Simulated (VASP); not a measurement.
# Band structure of AgI

AgI, hexagonal, space group P6₃mc (No. 186); a = 4.598 Å and c = 7.514 Å. The bands below were taken from a PBE calculation by VASP (a plane-wave cutoff of 350 eV and 6 × 6 × 4 k-points). Dots are the computed points. Zero is the top of the valence band.

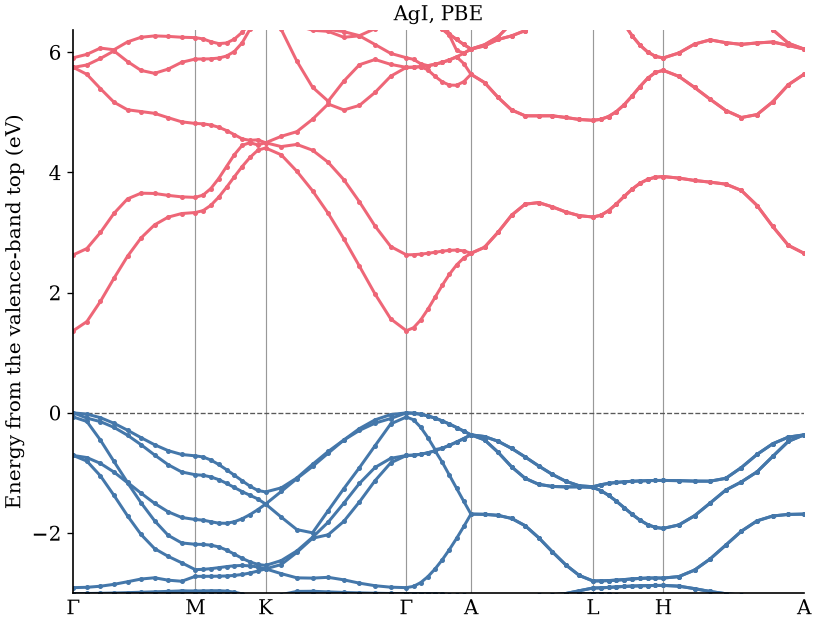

Both band edges lie at Γ on this path. The gap is 1.37 eV and direct on this path, to within 0.01 eV. PBE as a rule gives too small a gap, so the measured one is probably larger. The run leaves out spin–orbit coupling, which for I splits and shifts bands noticeably.

The run (VASP, SCF and bands, PBE, AgI, 4 atoms, k-mesh 6×6×4, cutoff 350 eV) took 21 s on 8 MPI ranks of Intel Xeon 6975P-C (Granite Rapids), shared host.
